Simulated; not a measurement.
# CdCl₂: how the Seebeck coefficient falls with doping

CdCl₂ in the trigonal space group P3̄m1; a = 3.764 Å and c = 5.660 Å. The bands were computed in the unnamed code with LDA on 10 × 10 × 6 k-points. The Boltzmann equation is solved for rigid bands with a constant relaxation time τ. The cell was relaxed with the same functional.

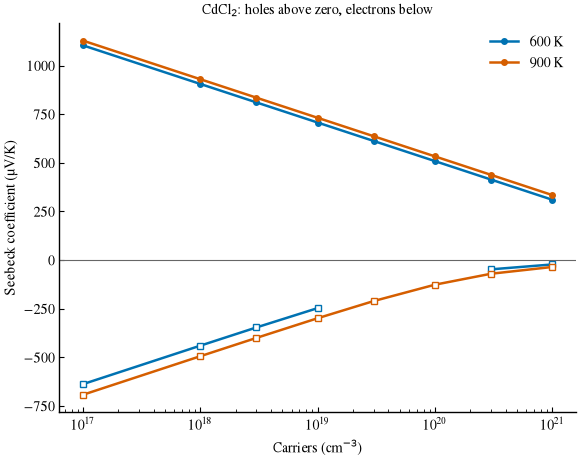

At 600 K and 10¹⁹ carriers per cm³, S is 707 µV/K for holes and −247 µV/K for electrons. The density-of-states masses at 300 K, all valleys counted, are 18 m_e for holes and 0.33 m_e for electrons; the heavier side has the larger |S|. Between 10¹⁸ and 10¹⁹ cm⁻³ |S| of electrons falls by 193 µV/K, close to (k_B/e) ln 10 = 198 µV/K, the step per tenfold doping when carriers are few enough for Boltzmann statistics. At every doping shown |S| is larger at 900 K than at 600 K. Points that the mesh of k-points doesn't resolve are missing. Spin–orbit coupling is left out; it would split the bands at the edges, which can change the curves for holes most. CdCl₂ normally takes another structure (R3̄m).

Wall times in the study that this comes from, which may hold more runs than are used here (unnamed code, LDA, CdCl2, 3 atoms, cutoff 420 eV), all on 2 threads of Arm Neoverse N1, shared host:

| run | k-mesh | dense mesh | runs | wall time |
| --- | --- | --- | --- | --- |
| SCF | 6×6×4 | – | 1 | 5.5 s |
| cell relaxation | 8×8×4 | – | 3 | 17 s to 1.7 min each |
| SCF | 8×8×4 | – | 1 | 37 s |
| SCF, dense-mesh levels and bands, from a saved state | 8×8×4 | 10×10×6 | 1 | 20 s |
| SCF and states at listed k-points, from a saved state | 8×8×4 | – | 1 | 14 s |
